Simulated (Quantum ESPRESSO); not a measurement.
# Phonon dispersion of Pt

Pt (space group Fm3̄m, No. 225), a = 3.889 Å. Frequencies computed with LDA in Quantum ESPRESSO by linear response on a 4 × 4 × 4 mesh of wavevectors (a plane-wave cutoff of 1034 eV and 12 × 12 × 12 k-points).

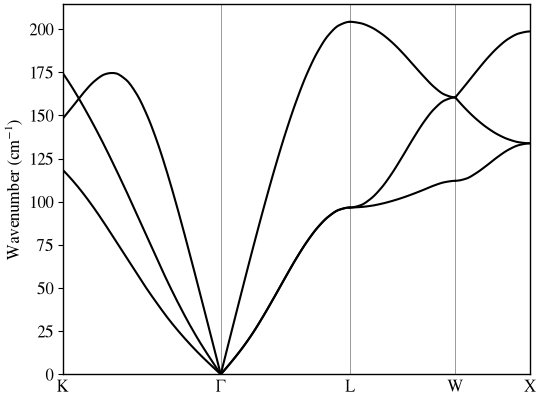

One atom in the primitive cell leaves just the three acoustic branches. The top of the dispersion is 204 cm⁻¹, reached at L. Along Γ–L, for example, the two lowest branches coincide: they are the transverse acoustic pair, which reaches 96.6 cm⁻¹ at L. Next to Γ, towards K, the slopes of the three acoustic branches are 0.9, 1.5 and 3.9 km/s; these are the speeds of sound in that direction.

Measured cost of this study's runs, whether or not they are used above (LDA, Pt, 1 atom, cutoff 1034 eV), all on 8 MPI ranks of Arm Neoverse N1, shared host:

| program | run | k-mesh | q-mesh | wall time |
| --- | --- | --- | --- | --- |
| Quantum ESPRESSO's pw.x | SCF | 12×12×12 | – | 5.2 s |
| Quantum ESPRESSO's ph.x | phonons by linear response | 12×12×12 | 4×4×4 | 24 min |
| Quantum ESPRESSO's epw.x | Wannier functions and couplings on the coarse meshes | 8×8×8 | 4×4×4 | 11 min |

Each time is that of one step. Some steps read the files of earlier runs, which need not all be listed here.

[This study's Quantum ESPRESSO runs used version 7.5.]
